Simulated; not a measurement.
# Br_O in CaO (Fm-3m): charge-transition levels and formation energies

Wanted: the transition levels of a substitutional impurity in CaO (Fm-3m), from a cell of 54 host atoms with 1 O taken out and 1 Br put in.

Program: an electronic-structure code. Level of theory: place-levels on r2SCAN runs: charge-transition levels and formation energies with image-charge correction and potential alignment at the atomic sites; PAW set soft_1. Results are calculated unless marked as measured.

### Step 1. The starting structure

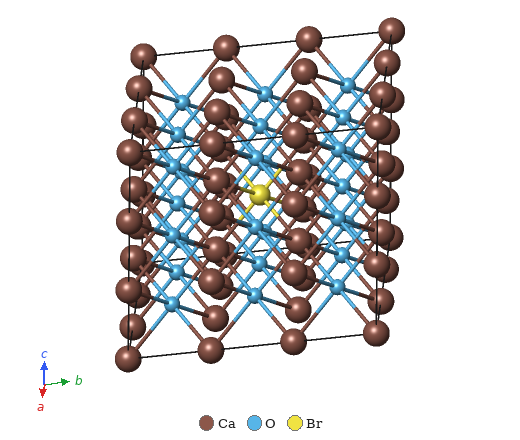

Start, viewed slightly off an axis; calcium brown, oxygen blue, bromine yellow. Bonds to atoms that aren't drawn are left out. Some periodic images of atoms are drawn too.

The cell holds 54 atoms: 27 Ca, 26 O and 1 Br. Its edges and angles: a = 10.173 Å, b = 10.173 Å, c = 10.173 Å, α = 60.0°, β = 60.0°, γ = 60.0°. It derives from CaO (space group Fm-3m). Nearest the centre at fractional (0.500, 0.500, 0.500): Br28 at 0.00 Å, Ca51 at 2.40 Å, Ca47 at 2.40 Å, Ca35 at 2.40 Å, Ca45 at 2.40 Å, Ca29 at 2.40 Å, Ca33 at 2.40 Å, O22 at 3.39 Å.

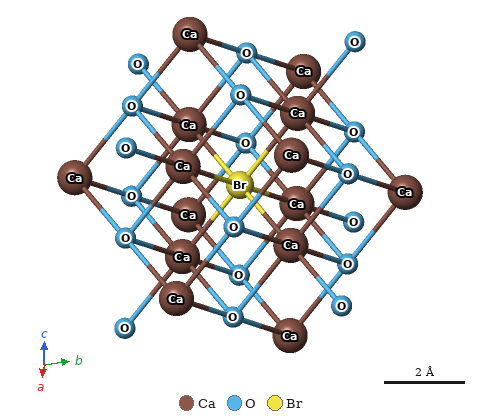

The atoms within 5 Å of the centre.

Known beforehand: the electronic dielectric constant, 3.85, and the static one, 16.67, computed on the host (DFPT, PBEsol, on the r2SCAN cell), and a cell off the functional's own equilibrium shifts the ionic part.

The cell's shortest repeat is 10.2 Å.

### Step 2. The runs of each charge state

A transition level is the Fermi level at which two charge states cost the same, so each charge needs its own total energy, at its own relaxed structure.

Each atom starts 0.05 Å or so off its site in a random direction: a symmetric start keeps its symmetry, and would miss off-centre moves and Jahn–Teller distortions. Forces are taken at one point at (¼, ¼, ¼). The cell holds 1 electron more than the neutral one, with a uniform background that keeps it neutral on the whole.

The sampling was tested on the host first: at the k-points planned (1x1x1 shifted 0.25 0.25 0.25) its energy lies 0.005 eV an atom from the dense-mesh value, under the bound of 0.02 eV set for this test; that bounds the host's error, not the defect's.

One state's input; the others differ in charge, spin, start and seed, and in occupations where the table says so.

File qm1.relax/input.yaml:

```yaml
crystal:
  lattice:
    - [0.0, 7.19307716, 7.19307716]
    - [7.19307716, 0.0, 7.19307716]
    - [7.19307716, 7.19307716, 0.0]
  atoms:
    - { symbol: Ca, position: [0.0, 0.0, 0.0] }
    - { symbol: O, position: [0.16666667, 0.16666667, 0.16666667] }
[... 7 atom lines left out ...]
    - { symbol: O, position: [0.16666667, 0.5, 0.5] }
[... 1 atom line left out ...]
    - { symbol: O, position: [0.16666667, 0.5, 0.83333333] }
[... 3 atom lines left out ...]
    - { symbol: O, position: [0.16666667, 0.83333333, 0.5] }
[... 5 atom lines left out ...]
    - { symbol: O, position: [0.5, 0.16666667, 0.5] }
[... 1 atom line left out ...]
    - { symbol: O, position: [0.5, 0.16666667, 0.83333333] }
[... 1 atom line left out ...]
    - { symbol: O, position: [0.5, 0.5, 0.16666667] }
[... 1 atom line left out ...]
    - { symbol: Br, position: [0.5, 0.5, 0.5] }
    - { symbol: Ca, position: [0.33333333, 0.33333333, 0.66666667] }
    - { symbol: O, position: [0.5, 0.5, 0.83333333] }
[... 1 atom line left out ...]
    - { symbol: O, position: [0.5, 0.83333333, 0.16666667] }
    - { symbol: Ca, position: [0.33333333, 0.66666667, 0.33333333] }
    - { symbol: O, position: [0.5, 0.83333333, 0.5] }
    - { symbol: Ca, position: [0.33333333, 0.66666667, 0.66666667] }
[... 4 atom lines left out ...]
    - { symbol: O, position: [0.83333333, 0.16666667, 0.5] }
[... 3 atom lines left out ...]
    - { symbol: O, position: [0.83333333, 0.5, 0.16666667] }
    - { symbol: Ca, position: [0.66666667, 0.33333333, 0.33333333] }
    - { symbol: O, position: [0.83333333, 0.5, 0.5] }
    - { symbol: Ca, position: [0.66666667, 0.33333333, 0.66666667] }
[... 3 atom lines left out ...]
    - { symbol: Ca, position: [0.66666667, 0.66666667, 0.33333333] }
[... 1 atom line left out ...]
    - { symbol: Ca, position: [0.66666667, 0.66666667, 0.66666667] }
    - { symbol: O, position: [0.83333333, 0.83333333, 0.83333333] }
  host:
    repeats: [3, 3, 3]
    atoms:
      - { symbol: Ca, position: [0.0, 0.0, 0.0] }
      - { symbol: O, position: [0.5, 0.5, 0.5] }
total_charge: -1
basis:
  ecutwfc: 500
  xc_grid: 2
hamiltonian:
  xc: r2scan
  pseudopotentials: { kind: paw, paw: { folder: soft_1 } }
kpoints:
  mp_grid: { grid: [1, 1, 1], shift: [0.25, 0.25, 0.25] }
scf:
  occupations: { method: fixed }
  max_iter: 80
output:
  forces: true
  charged_corrections:
    epsilon: 3.85
    static_epsilon: 16.67
    defect_position: [0.5, 0.5, 0.5]
relax:
  f_tol: 0.02
  max_steps: 80
  random_displacement: { amplitude: 0.05, seed: 913 }
checkpoint:
  write: "../qm1.relax.run"
  compress: false
  write_wavefunctions: true
  write_every: 100000
```

Started as:

```
> dft run input.yaml --threads 4 --pin off --max-ram 7536MiB --backend cpu --events-out ev --progress --plain --runs-dir out
```

The relaxed structure is kept and the sampling changed to a 2×2×2 shifted mesh.

The run of this state that the levels use, under r2SCAN:

File qm1.point/input.yaml:

```yaml
crystal:
  checkpoint: "../qm1.relax.run"
  host: checkpoint
total_charge: -1
basis:
  ecutwfc: 500
  xc_grid: 2
hamiltonian:
  xc: r2scan
  pseudopotentials: { kind: paw, paw: { folder: soft_1 } }
kpoints:
  mp_grid: { grid: [2, 2, 2], shift: [0.5, 0.5, 0.5] }
scf:
  occupations: { method: fermi_dirac, width: 0.01 }
  max_iter: 80
output:
  forces: true
  eigenvalues: true
  charged_corrections:
    epsilon: 3.85
    static_epsilon: 16.67
    defect_position: [0.5, 0.5, 0.5]
  eigenstates: { localisation: true }
  populations: true
  band_densities: [{ bands: [v1, v1] }, { bands: [c1, c1] }]
  write_density: true
  write_potential: true
  volumetric_format: npy
  elf: true
checkpoint:
  read: "../qm1.relax.run"
  write: "../qm1.point.run"
  compress: false
  write_wavefunctions: false
  write_every: 100000
```

Relaxations under r2SCAN at one point at (¼, ¼, ¼); times on 4 threads of Arm Neoverse V1, shared host:

```csv
charge,moment (μB),occupations,outcome,steps,largest displacement against the far atoms (Å),time
−1,0,fixed,converged,13,0.24,3.8 min
0,1,fixed,converged,19,0.24,12 min
+1,0,fixed,converged,5,0.25,1.7 min
−1,2,fixed,converged,5,0.24,4.1 min
```

Single points under r2SCAN at a 2×2×2 shifted mesh; times on 4 threads of Arm Neoverse V1, shared host:

```csv
charge,moment (μB),occupations,outcome,time
−1,0,fermi-dirac,converged,2.1 min
0,1,fermi-dirac,converged,4.1 min
+1,0,fermi-dirac,converged,1.9 min
−1,2,fermi-dirac,converged,4.8 min
```

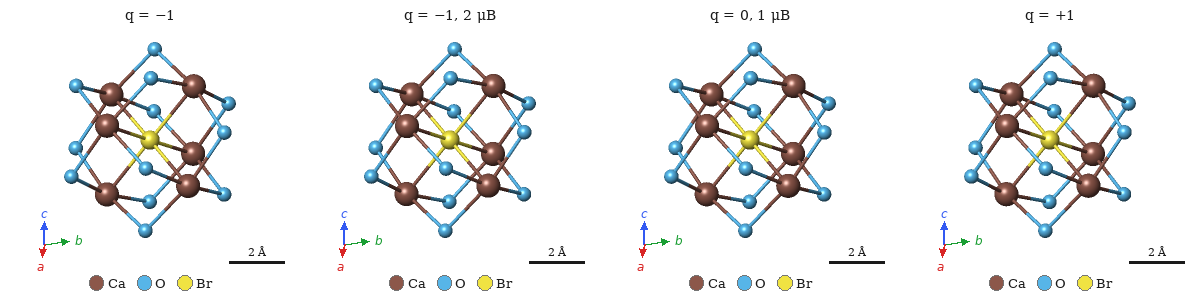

The structures near the centre after relaxation with r2SCAN, by charge.

Distances (Å) from Br28 to the nearest atoms after relaxation with r2SCAN:

```csv
charge,moment (μB),1.,2.,3.,4.,5.,6.
−1,0,Ca 2.64,Ca 2.64,Ca 2.64,Ca 2.64,Ca 2.64,Ca 2.64
−1,2,Ca 2.64,Ca 2.64,Ca 2.64,Ca 2.64,Ca 2.64,Ca 2.64
0,1,Ca 2.64,Ca 2.64,Ca 2.64,Ca 2.64,Ca 2.64,Ca 2.64
+1,0,Ca 2.64,Ca 2.64,Ca 2.64,Ca 2.64,Ca 2.64,Ca 2.64
```

### Step 3. place-levels, r2SCAN

A charged cell interacts with its images and the background, and its potential has another zero than the host's. place-levels removes the first by a point-charge model, screened by the static dielectric constant since the ions have relaxed around the charge, and the second by comparing potentials at atoms far from the defect.

The host is a run of the defect-free crystal in the same cutoffs, grids and k-points, so that basis and sampling errors cancel in part in the differences. The host is run in a cell of 2 atoms on a matching mesh. Its band edges are searched through the zone by a band path, so the gap is smaller than, or equal to, that on the mesh. Chemical potentials are energies per atom of O (O2 molecule) and Br (solid Br2 (Cmce)), run with the same functional and cutoff.

File levels.point.yaml:

```yaml
host:
  run: host.point.run
states: [qm1.point.run, q0_M1.point.run, qp1.point.run, qm1_M2.point.run]
geometry_from:
  qm1.point.run: qm1.relax.run
  q0_M1.point.run: q0_M1.relax.run
  qp1.point.run: qp1.relax.run
  qm1_M2.point.run: qm1_M2.relax.run
chemical_potentials:
  O:
    energy: -565.989614
    dataset: <sha256 of the dataset>
  Br:
    energy: -2792.869391
    dataset: "<sha256 of the dataset>"
epsilon: 3.85
static_epsilon: 16.67
vertical:
  - { from: qm1.point.run, to: qm1.point_neutral.run }
  - { from: qp1.point.run, to: qp1.point_neutral.run }
  - { from: qm1_M2.point.run, to: qm1_M2.point_neutral.run }
```

Started as:

```
> dft place-levels levels.point.yaml -- --threads 4 --pin off --max-ram 7536MiB
```

Numbers of over 12 decimals in the logs are rounded to 6 here.

What it wrote:

```text
[... repeated set-up lines and file paths are left out, and long positions are rounded to six places ...]
(+1/0) 4.225 eV above the valence edge, in the conduction band
(0/-1) 4.247 eV above the valence edge (+4.401 eV without the band-filling correction), in the conduction band
formation energy of charge +1: +2.230 eV with the Fermi level at the valence edge
formation energy of charge 0: +6.455 eV with the Fermi level at the valence edge
formation energy of charge -1: +10.702 eV with the Fermi level at the valence edge
vertical -1 to 0: no energy, since no alignment is typed
  the change from vertical[0].from (qm1.point.run) to vertical[0].to (qm1.point_neutral.run): by its potential at epsilon 3.85 it stands at 0.499 0.500 0.500, with an rms radius of about 6.3 Å (3.6 3.7 3.7 Å across the planes of the cell's vectors); [...]
vertical +1 to 0: no energy, since no alignment is typed
  the change from vertical[1].from (qp1.point.run) to vertical[1].to (qp1.point_neutral.run): by its potential at epsilon 3.85 it stands at 0.501 0.501 0.496, with an rms radius of about 6.5 Å (3.8 3.8 3.8 Å across the planes of the cell's vectors); [...]
vertical -1 to 0: no energy, since no alignment is typed
  the change from vertical[2].from (qm1_M2.point.run) to vertical[2].to (qm1_M2.point_neutral.run): by its potential at epsilon 3.85 it stands at 0.499 0.500 0.500, with an rms radius of about 5.8 Å (3.4 3.4 3.4 Å across the planes of the cell's vectors); [...]
  edges by r2scan, gap 4.197 eV; the host is sampled to repeats of 20.35 Å
  the defect's cells are sampled to repeats of 20.35 Å, like sampling
  charge +1: -66872.6171 eV with its correction of +0.413 eV, at epsilon 16.67, aligned at sites: +0.2749 eV, mean over 21 atomic sites at or beyond 5.09 Å from the defect at [0.5000, 0.5000, 0.5000], with +0.000000 for the charge's moments and without [...]
  charge 0: +0.000 eV for its dipole among its images, +0.000 omitted
  states[1] (q0_M1.point.run): levels filled in part (TS 0.002 eV): its energy is of no whole electron's
  charge -1: -66849.1173 eV with its correction of -0.251 eV, at epsilon 16.67, aligned at sites: +0.3890 eV, mean over 21 atomic sites at or beyond 5.09 Å from the defect at [0.5000, 0.5000, 0.5000], with +0.000000 for the charge's moments and without [...]
  states[0] (qm1.point.run): levels filled in part (TS 0.002 eV): its energy is of no whole electron's
  charge -1: states[3] (qm1_M2.point.run) stands 0.340 eV higher, with a moment of 2.00 μB against 0.00
  states[3] (qm1_M2.point.run): levels filled in part (TS 0.005 eV): its energy is of no whole electron's
  of states[2] (qp1.point.run): how wide its charge is, is not read beside other atoms or cores, and a band state would take no correction. [...]
  of states[1] (q0_M1.point.run): its alignment with the host at atomic sites is doubtful: the cell is too small to show whether the defect's potential has decayed: take a larger one; [...]
  of states[0] (qm1.point.run): it parts from the run at its places by a charge that spreads by about 3.7 Å along one vector (1.4 Å or more is wide), by its potential at epsilon 3.85, taken for that of held ions (one typed too small widens it), where the cell [...]
  of states[3] (qm1_M2.point.run): it parts from the run at its places by a charge that spreads by about 3.4 Å along one vector (1.4 Å or more is wide), by its potential at epsilon 3.85, taken for that of held ions (one typed too small widens it), where the [...]
  vertical[0].from (qm1.point.run): levels filled in part (TS 0.002 eV): its energy is of no whole electron's
  of vertical[0].from (qm1.point.run): it parts from the run at its places by a charge that spreads by about 3.7 Å along one vector (1.4 Å or more is wide), by its potential at epsilon 3.85, taken for that of held ions (one typed too small widens it), where [...]
  of vertical[0].to (qm1.point_neutral.run): its moments are held at its close (magnetization.spin_locking), by a field of 0.077 eV a Bohr magneton, and its energy and levels are of the state that this holds: a run that lets them go can end lower; [...]
  of vertical[1].from (qp1.point.run): it parts from the run at its places by a charge that spreads by about 3.8 Å along one vector (1.4 Å or more is wide), by its potential at epsilon 3.85, taken for that of held ions (one typed too small widens it), where [...]
  vertical[1].to (qp1.point_neutral.run): levels filled in part (TS 0.003 eV): its energy is of no whole electron's
  of vertical[1].to (qp1.point_neutral.run): its moments are held at its close (magnetization.spin_locking), by a field of 0.082 eV a Bohr magneton, and its energy and levels are of the state that this holds: a run that lets them go can end lower; [...]
  vertical[2].from (qm1_M2.point.run): levels filled in part (TS 0.005 eV): its energy is of no whole electron's
  of vertical[2].from (qm1_M2.point.run): its moments are held at its close (magnetization.spin_locking), by a field of 0.289 eV a Bohr magneton, and its energy and levels are of the state that this holds: a run that lets them go can end lower; [...]
  vertical[2].to (qm1_M2.point_neutral.run): levels filled in part (TS 0.003 eV): its energy is of no whole electron's
  of vertical[2].to (qm1_M2.point_neutral.run): its moments are held at its close (magnetization.spin_locking), by a field of 0.078 eV a Bohr magneton, and its energy and levels are of the state that this holds: a run that lets them go can end lower; [...]
```

The job ended after 0.48 s (4 threads of Arm Neoverse V1, shared host).

Levels between the charges placed, in eV above the valence top:

```csv
,gap (eV),(+1/0),(0/−1)
r2SCAN,4.20,4.22,4.25
```

Corrections by state:

```csv
charge,moment (μB),image terms and alignment (eV),band filling (eV),ε used,"over the lowest of its charge, as the program ranks them, band filling apart (eV)"
+1,0.0,0.413,-,16.67,0.000
0,1.0,0.000,-,-,0.000
−1,0.0,-0.251,-0.154,16.67,0.000
−1,2.0,-0.250,-,16.67,0.340
```

The charged structures listed were also run neutral, and place-levels reads from each pair, by the potential or the spins, how wide the charge is by which they differ; that can be the carrier of either run.

```csv
charge,rms radius (Å),spread where it is widest against the cell (Å),wide from (Å),reading
+1,6.5,3.78,1.44,wide
−1,6.3,3.66,1.44,wide
```

The neutral runs of these pairs need not share the spin of the lowest neutral state, and very wide values only mean spread over the cell.

From the program's caveats on the states, each cut to its opening words:

- charge +1: how wide its charge is, is not read beside other atoms or cores, and a band state would take no correction
- charge +1, 0 (1 μB), −1, −1 (2 μB): its alignment with the host at atomic sites is doubtful: the cell is too small to show whether the defect's potential has decayed: take a larger one
- charge 0 (1 μB): its moments are held at its close (magnetization.spin_locking), by a field of 0.080 eV a Bohr magneton, and its energy and levels are of the state that this [...]
- charge 0 (1 μB), −1 (2 μB): flagged: stability check not made
- charge −1: it parts from the run at its places by a charge that spreads by about 3.7 Å along one vector (1.4 Å or more is wide), by its potential at epsilon 3.85, taken [...]
- charge −1: a band-filling correction moves a carrier to the host's band edge, which changes its energy by -0.154 eV
- charge −1: the host's ions (past the first shell or, of a walk that freed a part, those that it held) aren't shown at rest: they stand up to 0.059 Å off their sites, 0.43 [...]
- charge −1 (2 μB): it parts from the run at its places by a charge that spreads by about 3.4 Å along one vector (1.4 Å or more is wide), by its potential at epsilon 3.85, taken [...]
- charge −1 (2 μB): its moments are held at its close (magnetization.spin_locking), by a field of 0.289 eV a Bohr magneton, and its energy and levels are of the state that this [...]

The host's formation energy from the elements is -3.216 eV per atom; it sets how far the chemical potentials can move.

Limit set by the element alone; other compounds of these elements are not counted. Chemical potentials from the elements' reference states: Ca 0.00 eV, O -6.43 eV, Br 0.00 eV. Formation energies (Ca-rich), with the Fermi level at the valence top and at the conduction bottom (gap 4.20 eV):

```csv
charge,at valence top (eV),at conduction bottom (eV),correction included (eV)
+1,-4.20,-0.01,0.41
0,0.02,0.02,0.00
−1,4.27,0.07,-0.41
```

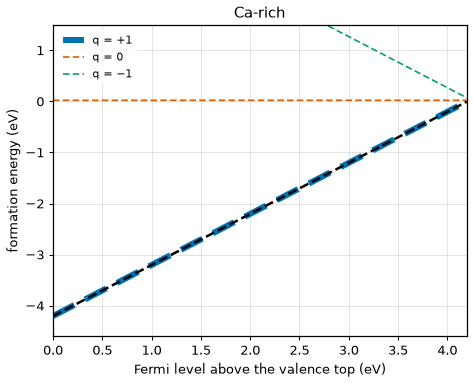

Formation energy against Fermi level; the thick line follows the lowest charge state.

Limit set by the element alone; other compounds of these elements are not counted. Chemical potentials from the elements' reference states: O 0.00 eV, Ca -6.43 eV, Br 0.00 eV. Formation energies (O-rich), with the Fermi level at the valence top and at the conduction bottom (gap 4.20 eV):

```csv
charge,at valence top (eV),at conduction bottom (eV),correction included (eV)
+1,2.23,6.43,0.41
0,6.46,6.46,0.00
−1,10.70,6.50,-0.41
```

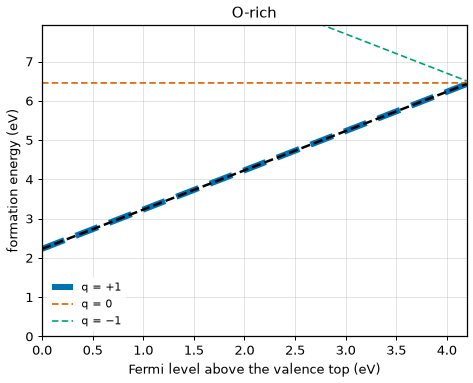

Formation energy against Fermi level; the thick line follows the lowest charge state.

### Step 4. The same at the relaxations' own k-points

The relaxations' own energies give the levels at their sampling, for comparison.

File levels.relax_mesh.yaml:

```yaml
host:
  run: host.relax.run
states: [qm1.relax.run, q0_M1.relax.run, qp1.relax.run, qm1_M2.relax.run]
chemical_potentials:
  O:
    energy: -565.989614
    dataset: <sha256 of the dataset>
  Br:
    energy: -2792.869391
    dataset: "<sha256 of the dataset>"
```

Started as:

```
> dft place-levels levels.relax_mesh.yaml -- --threads 4 --pin off --max-ram 7536MiB
```

What it wrote:

```text
(+1/0) 4.225 eV above the valence edge (+4.351 eV without the band-filling correction), in the conduction band
[...]
formation energy of charge +1: +2.262 eV with the Fermi level at the valence edge
formation energy of charge 0: +6.486 eV with the Fermi level at the valence edge
formation energy of charge -1: +10.740 eV with the Fermi level at the valence edge
  edges by r2scan, gap 4.183 eV; the host is sampled to repeats of 10.17 Å
[... the lines on each state left out ...]
```

The job ended after 0.15 s (4 threads).

Levels between neighbouring charges, in eV above the valence top:

```csv
,gap (eV),(+1/0),(0/−1)
"one point at (¼, ¼, ¼)",4.18,4.22,4.25
a 2×2×2 shifted mesh,4.20,4.22,4.25
```

Going from one point at (¼, ¼, ¼) to a 2×2×2 shifted mesh moves formation energies against the elements by up to 0.04 eV; band-filling terms, which differ between samplings, are in these energies.

### Step 5. Results

```json
{
 "gap of the host": "4.20 eV (r2SCAN)",
 "level (plus 1/0)": "4.22 eV above the valence top, past the conduction bottom",
 "level (0/minus 1)": "4.25 eV above the valence top, past the conduction bottom (4.40 eV above the valence top without the band-filling term)",
 "lowest of the charges placed, just above the valence top (0.02 eV)": "+1",
 "lowest of the charges placed, just below the conduction bottom (0.02 eV)": "+1",
 "lowest formation energy at mid-gap of the charges run, Ca-rich": "-2.10 eV",
 "lowest formation energy at mid-gap of the charges run, O-rich": "4.33 eV"
}
```

What this shows: Of the charges placed (−1, 0 and +1), +1 is the lowest from 0.02 eV above the valence top to 0.02 eV below the conduction bottom, a gap of 4.20 eV. (+1/0) lies 0.03 eV from a band edge, less than the doubt on such levels. Charges above +1 were not placed, so these runs say nothing of levels that involve them. States placed: +1 at 0 μB; 0 at 1 μB; −1 at 0 μB and 2 μB. Other spin states or structures, where not listed, weren't placed. The program finds carriers beyond a band edge of the host and adds a band-filling term at charge −1 (-0.15 eV); steps to such a charge show no bound level, and a defect level inside a band would be read the same way. Br is taken at its element; compounds, which aren't counted here, bound the chemical potentials and would shift these formation energies. The lowest formation energy (Ca-rich) is negative across the gap: either these chemical potentials lie beyond what competing compounds allow, or the charged defect would drive the Fermi level out of the gap. Going from one point at (¼, ¼, ¼) to a 2×2×2 shifted mesh moves formation energies against the elements by up to 0.04 eV; band-filling terms, which differ between samplings, are in these energies. The program doubts the alignment of potentials for at least one state, a sign that the cell is small. What this leaves open: r2SCAN makes the gap too small and tends to spread out bound carriers; where a gas molecule sets a chemical potential or the host's formation energy, its binding is uncorrected; force components of up to 0.14 eV/Å remain in a run at the final settings.

[Logs are printed without paths, hosts, clocks, repeated set-up lines and the standing remarks that a program may print on its own settings, such as how far it seeks lower states.]

[Hosts, paths, dates, database ids (printed as entryN), source tags and the programs' standing remarks are cut or masked in the printed files.]

[Where a table of states has a column of steps, it counts the stored structures, which are thinned; the runs took as many ionic steps or more.]

[A defect's name tells the site on which it was built; relaxed atoms can leave that site.]

[For some hosts the program warned that the k-mesh of the response run may be too coarse for force constants and the static dielectric constant; such warnings are not shown here.]
